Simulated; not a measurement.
**Au⁴⁺ in [Xe] 4f14 5d7: an all-electron calculation**

What are the levels of the gold ion Au4+, how large are its shells, and how does its energy divide?

The numbers are computed with a radial shooting solver on a logarithmic mesh, Libxc functionals (Dirac Kohn-Sham, PBE, spin-unpolarised, spherical densities, finite nucleus; open shells fill j = l - 1/2 first), except any that are marked as measured or tabulated.

### Step 1. What is computed

- element: gold (Z = 79)
- charge: +4
- electrons: 75
- configuration: [Xe] 4f14 5d7
- nuclear rms radius: 5.4371 fm

In the logs a row gives level, spin channel, occupation and eigenvalue; Etot, Ekin, Encl (electron-nucleus), Eh (Hartree) and Exc are energies, all in hartree; err is the last residual, it the number of iterations.

### Step 2. The calculation

The run's settings:

```text
Z 79
configuration [Xe] 4f14 5d7
relativity Dirac
functional pbe,pbe
spin unpolarised
j_filling energy
nucleus finite rms 5.4371 fm
c 137.035999084
```

On the command line:

```bash
$ python run_ks.py task.json out
```

All runs below come from this command, one after another.

What it wrote:

```text
1s1/2   1   2.0000       -2964.28449364
2s1/2   1   2.0000        -524.22851596
2p1/2   1   2.0000        -502.93735106
2p3/2   1   4.0000        -435.48531832
3s1/2   1   2.0000        -125.19633921
3p1/2   1   2.0000        -115.58735102
3p3/2   1   4.0000        -100.70240456
3d3/2   1   4.0000         -84.69292479
3d5/2   1   6.0000         -81.49340268
4s1/2   1   2.0000         -28.68140280
4p1/2   1   2.0000         -24.57586373
4p3/2   1   4.0000         -21.00613646
4d3/2   1   4.0000         -14.27557779
4d5/2   1   6.0000         -13.61059582
4f5/2   1   6.0000          -4.97935504
4f7/2   1   8.0000          -4.83905358
5s1/2   1   2.0000          -5.87369652
5p1/2   1   2.0000          -4.53002163
5p3/2   1   4.0000          -3.90607427
5d3/2   1   4.0000          -2.05635643
5d5/2   1   3.0000          -1.98321788
Etot -19039.759679608556
Ekin 21859.182617222177
Encl -47801.81958189268
Eh 7266.563635142561
Exc -363.6863500806098
err 1.4760283342788927e-08
it 14
```

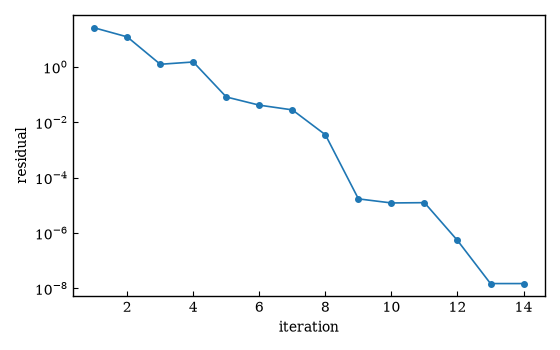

Residual of the self-consistent cycle.

### Step 3. Orbitals and density

From the orbitals of this run (lengths in bohr):

```csv
level,occupation,energy (eV),<r>,outermost maximum (interpolated),90 % within,nodes
1s1/2,2,-80662,0.01687,0.0104,0.0308,0
2s1/2,2,-14265.0,0.07047,0.0604,0.110,1
2p1/2,2,-13685.6,0.05798,0.0445,0.0967,0
2p3/2,4,-11850.2,0.06653,0.0518,0.108,0
3s1/2,2,-3406.8,0.1833,0.170,0.270,2
3p1/2,2,-3145.3,0.1736,0.159,0.261,1
3p3/2,4,-2740.3,0.1893,0.174,0.283,1
3d3/2,4,-2304.6,0.1648,0.135,0.256,0
3d5/2,6,-2217.5,0.1696,0.139,0.263,0
4s1/2,2,-780.46,0.4069,0.383,0.584,3
4p1/2,2,-668.74,0.4094,0.381,0.595,2
4p3/2,4,-571.61,0.4434,0.412,0.643,2
4d3/2,4,-388.46,0.4518,0.405,0.675,1
4d5/2,6,-370.36,0.4630,0.415,0.691,1
5s1/2,2,-159.83,0.9224,0.848,1.32,4
4f5/2,6,-135.50,0.4944,0.373,0.794,0
4f7/2,8,-131.68,0.5014,0.378,0.805,0
5p1/2,2,-123.27,0.9919,0.895,1.43,3
5p3/2,4,-106.29,1.082,0.973,1.56,3
5d3/2,4,-55.956,1.363,1.15,2.04,2
5d5/2,3,-53.966,1.401,1.18,2.10,2
```

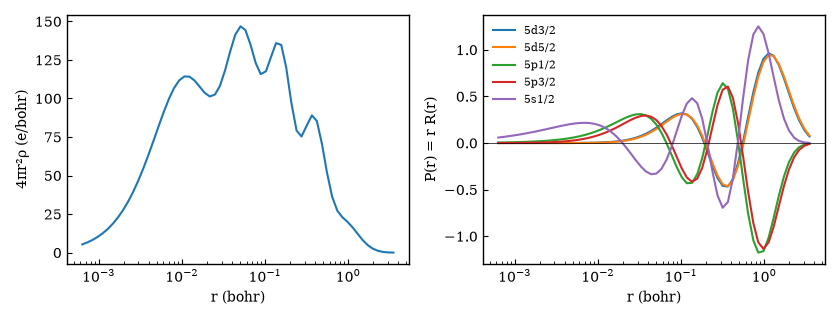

Left: shells in the radial density. Right: radial functions of the outer levels.

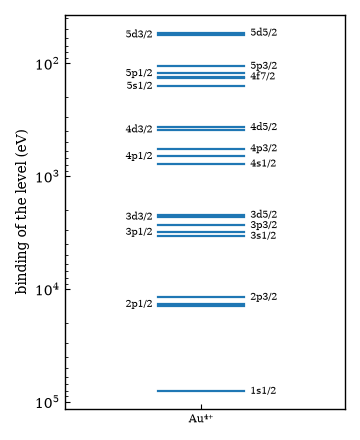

Level scheme on a logarithmic scale; filled levels blue, empty ones red.

Radial Coulomb (F) and exchange (G) integrals, eV:

```
integral        shells   value
      F0  5d5/2, 5d5/2  17.513
      F2  5d5/2, 5d5/2   9.233
      F4  5d5/2, 5d5/2   6.173
      F0  5d5/2, 5d3/2  17.754
      F2  5d5/2, 5d3/2   9.351
      F4  5d5/2, 5d3/2   6.251
      G0  5d5/2, 5d3/2  17.704
      G2  5d5/2, 5d3/2   9.339
      G4  5d5/2, 5d3/2   6.245
      F0  5d5/2, 5p3/2  19.526
```

X-ray form factor f at sin θ/λ (1/Å): 0.05: 74.39, 0.15: 69.97, 0.25: 63.15, 0.4: 52.78, 0.6: 42.20, 1: 28.51, 1.5: 18.98.

### Step 4. What came out

```
                        quantity                   value
                    total energy     -19039.7597 hartree
exchange-correlation share of it                  1.91 %
                            −T/E                  1.1481
          highest occupied level       5d5/2, -53.966 eV
    most extended occupied level  5d5/2, <r> = 1.40 bohr
 radius at density 0.001 e/bohr³               3.11 bohr
    maxima of the radial density                       4
         ionisation energy, NIST          60 (theory) eV
```

What this shows: 5 principal shells are occupied and 4 maxima appear in the radial density; where shells overlap, one shows as a shoulder or not at all. −T/E is 1.148: with relativity the kinetic term as defined here no longer equals −E. The top level binds by 53.966 eV, 90 % of the NIST ionisation energy of 60 eV; the potential of a semilocal functional falls off too fast, so its top eigenvalue is too shallow. Spin polarisation and multiplet splitting are left out.

The run behind this took 0.15 s of wall time on one thread (processor not recorded).
